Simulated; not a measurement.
# NiF₂: magnetic order against temperature

NiF₂, orthorhombic, space group Pnnm (No. 58); a = 4.585 Å, b = 4.676 Å and c = 3.080 Å. Classical Heisenberg spins (576 of them), simulated by Monte Carlo with exchange couplings computed with PBEsol with a Hubbard term (U − J = 6.0 eV on Ni, a chosen value on which the result depends).

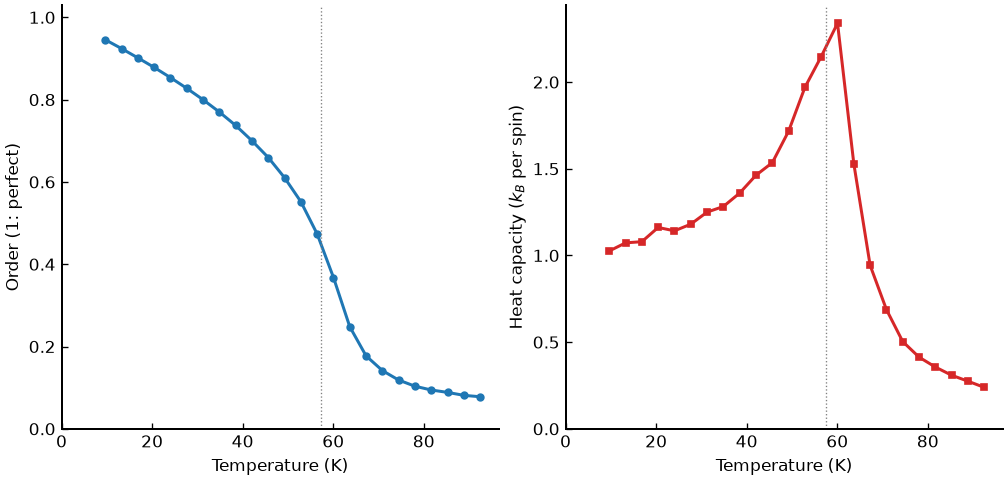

The heat capacity peaks near 57 K, where the antiferromagnetic order breaks down; the grid of temperatures makes this uncertain by some 4 K. Mean-field theory with the same couplings puts the transition at 81 K, about 40 % higher, because it leaves out the fluctuations of neighbouring spins. Couplings and temperature belong to the order that was computed; the real material may order differently. Above the peak a little order remains because the simulated piece of crystal is finite, and the scatter of the points is statistical. Towards low temperature the heat capacity tends to one k_B per spin, not to zero: the spins are classical vectors.

Whether NiF₂ takes this structure at room conditions isn't tested here.

Run time: 6.5 min on 4 threads of Arm Neoverse V1, shared host (SCF, exchange couplings and bands, from a saved state, PBEsol+U, spin-polarised, NiF2, 6 atoms, k-mesh 6×6×8, cutoff 420 eV). The earlier runs whose files it reads are not counted.
